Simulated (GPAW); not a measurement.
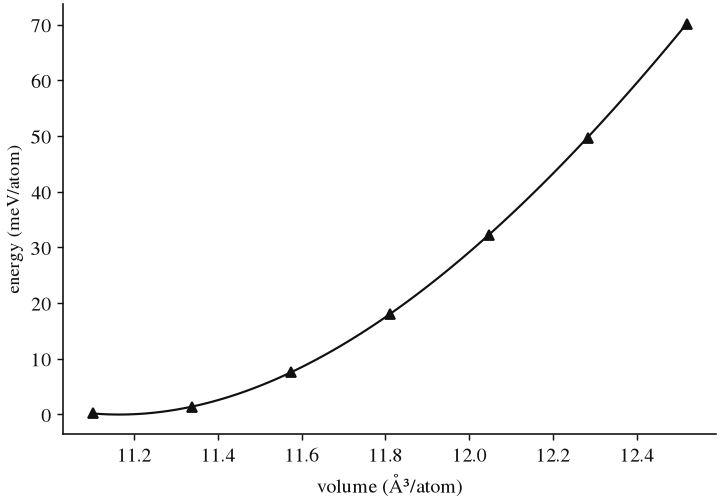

Plotted: energy against volume for Cu, space group Fm-3m (No. 225).

Starting cell:
```
CELL_PARAMETERS angstrom
0.00000 1.80750 1.80750
1.80750 0.00000 1.80750
1.80750 1.80750 0.00000
ATOMIC_POSITIONS crystal
Cu 0.00000 0.00000 0.00000
```

Computed with GPAW 26.7.0: PAW DFT in plane waves, on a grid or in atomic orbitals, no spin polarisation; energies at scaled volumes of the given cell, shape and fractions fixed, counted from the fit's minimum, third-order Birch-Murnaghan fit. Level: BLYP with D3(BJ).

```
         setting                                                value
          k mesh                                             13×13×13
     occupations                                          Fermi–Dirac
  smearing width                                              0.05 eV
      potentials  PAW data sets made by gpaw setup for the functional
     wave cutoff                                               600 eV
program settings                                             basis pw
```

From this curve and the settings, what does the calculation give for the pressure at the same points?

The pressure falls from 0.64 GPa at volume 11.10 Å³/atom to −15.00 GPa at 12.52 Å³/atom, and changes sign near 11.14 Å³/atom.

```
volume (Å³/atom)  pressure (GPa)
           11.10            0.64
           11.34           -2.90
           11.57           -6.00
           11.81           -8.71
           12.05          -11.10
           12.28          -13.18
           12.52          -15.00
```

Run time: the BLYP+D3(BJ) equation of state behind this took 62 s of wall time on one thread of Arm Neoverse V1. The host was shared with other jobs, which can slow a run.
